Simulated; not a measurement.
# Ta₃N₅: crystal structure

Ta₃N₅, orthorhombic, space group Cmcm (No. 63); a = 3.878 Å, b = 10.215 Å and c = 10.237 Å. Cell and atoms were relaxed with PBEsol.

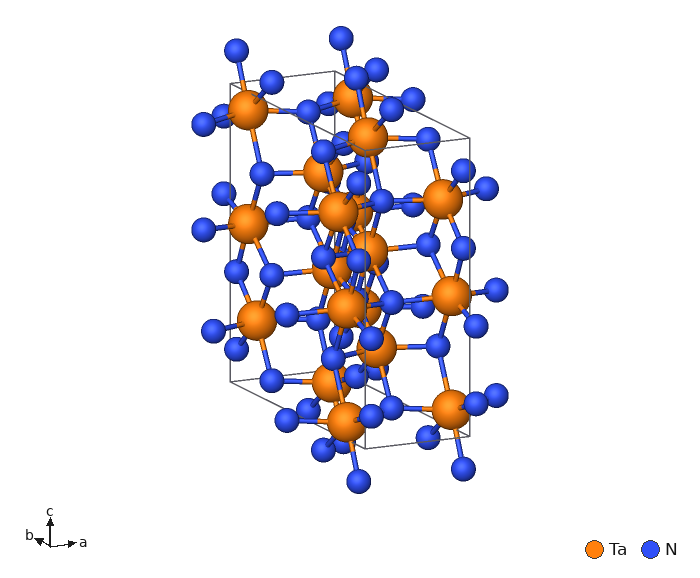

Thin lines mark the conventional cell. Atoms beyond the cell are drawn where they complete the neighbours of those inside.

Each Ta has six N neighbours, 1.95–2.24 Å away. Taken together, the bonds run through the whole crystal in three dimensions.

With 4 formula units in a cell of 405.5 Å³ the density is 10.04 g/cm³.

Cost of the run (cell relaxation, PBEsol, Ta3N5, 16 atoms, k-mesh 10×10×4, cutoff 420 eV): 2.5 min of wall time on 8 threads of Arm Neoverse V1, shared host.
